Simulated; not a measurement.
# Phonon branches of Be₂C

Be₂C in the cubic space group Fm3̄m; a = 4.268 Å. The plot shows phonons computed with LDA from force constants that density-functional perturbation theory gave on 4 × 4 × 4 wavevectors (a plane-wave cutoff of 420 eV and 12 × 12 × 12 k-points), at the computed lattice constants. The density of states beside it is slightly smoothed.

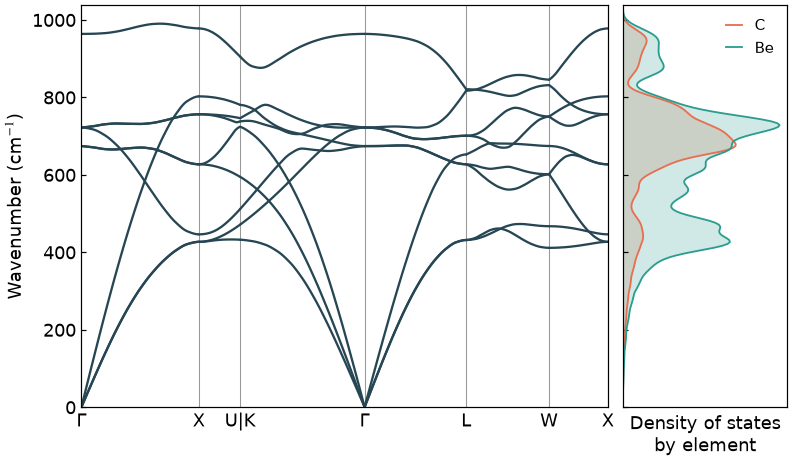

## Read from the plot

1. Which of the acoustic branches coincide along a line from Γ?
2. What is the highest frequency on the path, in cm⁻¹ and in THz?
3. How many atoms does the primitive cell hold, judging by the number of branches?
4. What do the slopes of the acoustic branches at Γ tell?

## Answers

1. Along Γ–X, for example, the two lowest branches coincide: they are the transverse acoustic pair, which reaches 427 cm⁻¹ at X.
2. 990 cm⁻¹, which is 29.68 THz.
3. Three: there are 9 branches, three for each atom.
4. The slopes of the acoustic branches next to Γ give speeds of sound towards X of 9.0 km/s for the two transverse waves and 15.6 km/s for the longitudinal one.

The LO–TO splitting is included. It puts the highest mode at Γ, approached from X, at 964 cm⁻¹; without it all modes there would lie at 722 cm⁻¹ or below.

Cost of the run (DFPT phonons, LDA, Be2C, 3 atoms, k-mesh 12×12×12, cutoff 420 eV, q-mesh 4×4×4): 59 s of wall time on 4 threads of Arm Neoverse V1, shared host.
